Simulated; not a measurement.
# K₃CrF₆: crystal structure

K₃CrF₆ (space group Fm3̄m, No. 225), a = 8.709 Å. The picture shows the structure after relaxing cell and atoms with PBEsol.

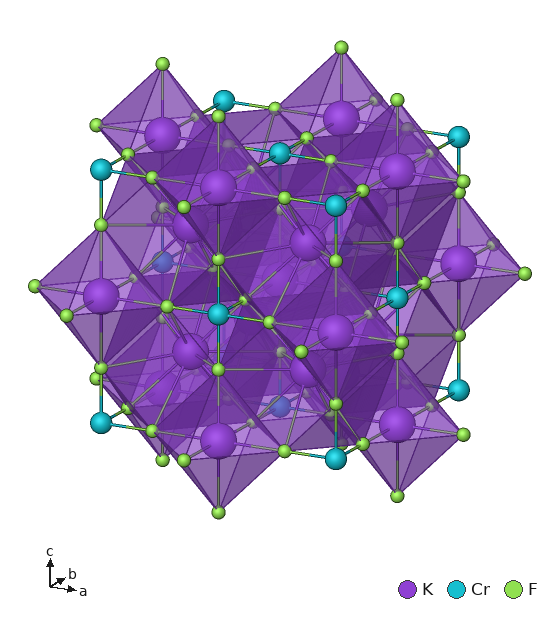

The K atoms sit inside the shaded polyhedra. The frame is the conventional cell. Atoms beyond the cell are drawn where they complete the neighbours of those inside.

Of the 12 K atoms in the cell, 8 have twelve F neighbours, 3.09 Å away, at the corners of a distorted cuboctahedron. The other 4 have six F neighbours, 2.45 Å away, at the corners of a regular octahedron. Each Cr has six F neighbours, 1.90 Å away, at the corners of a regular octahedron. No two CrF₆ octahedra have an atom in common. Each F is bound to one Cr and five K. The bonds link all atoms into one three-dimensional net.

With 4 formula units in a cell of 660.5 Å³ the density is 2.85 g/cm³. The structure is taken as given: this run doesn't tell whether it is the form that the compound takes at room conditions.

Cost of the run (cell relaxation, PBEsol, spin-polarised, K3CrF6, 10 atoms, k-mesh 5×5×5, cutoff 420 eV): 7 s of wall time on 4 threads of AMD EPYC 9R14 (Zen 4), shared host.
